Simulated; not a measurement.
# Structure of Ba₁₂Cl₅F₁₉

Ba₁₂Cl₅F₁₉ in the hexagonal space group P6̄2m, with a = 13.948 Å and c = 4.217 Å. The picture shows the structure after relaxing cell and atoms with PBEsol.

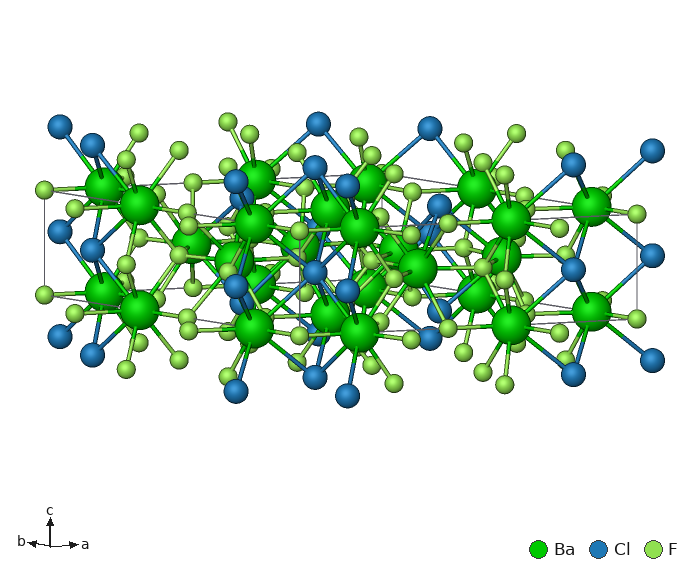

Atoms beyond the cell are drawn where they complete the neighbours of those inside.

Of the 12 Ba atoms in the cell, 3 have five F and four Cl neighbours, five at 2.48–2.66 Å and four at 3.31 Å, at the corners of a distorted tricapped trigonal prism. The other 9 have seven F and two Cl neighbours, 2.55–3.33 Å away, at the corners of a distorted tricapped trigonal prism. Each Cl is bound to six Ba. The bonds link all atoms into one three-dimensional net.

With 1 formula unit in a cell of 710.4 Å³ the density is 5.11 g/cm³. The structure is taken as given: this run doesn't tell whether it is the form that the compound takes at room conditions.

The run (cell relaxation, PBEsol, Ba12Cl5F19, 36 atoms, k-mesh 3×3×6, cutoff 420 eV) took 2.2 min on 4 threads of AMD EPYC 9R45 (Zen 5), shared host.
